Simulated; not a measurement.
# Neighbours in RbZn₄As₃, shell by shell

RbZn₄As₃ (space group P4/mmm, No. 123); a = 4.148 Å and c = 10.422 Å. The picture shows the structure after relaxing cell and atoms with r²SCAN.

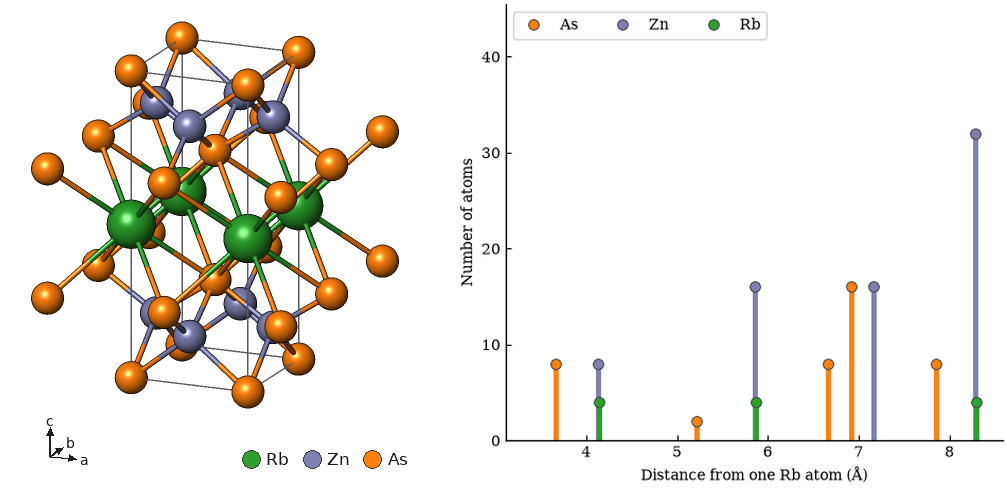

Counting outward from one Rb, the atoms come in shells: 8 As at 3.66 Å, 8 Zn at 4.13 Å, 4 Rb at 4.15 Å and 2 As at 5.21 Å. These are the distances at which a pair distribution function of the crystal peaks. The nearest other Rb atoms lie 4.15 Å away, 1.13 times as far as the first shell.

| distance (Å) | element | atoms |
| --- | --- | --- |
| 3.665 | As | 8 |
| 4.129 | Zn | 8 |
| 4.148 | Rb | 4 |
| 5.211 | As | 2 |
| 5.853 | Zn | 16 |
| 5.866 | Rb | 4 |
| 6.660 | As | 8 |
| 6.917 | As | 16 |
| 7.166 | Zn | 16 |
| 7.846 | As | 8 |
| 8.280 | Zn | 32 |
| 8.296 | Rb | 4 |

Measured cost: 2.2 min on 4 threads of Arm Neoverse N1, shared host (cell relaxation, r2SCAN, RbZn4As3, 8 atoms, k-mesh 8×8×4, cutoff 500 eV).
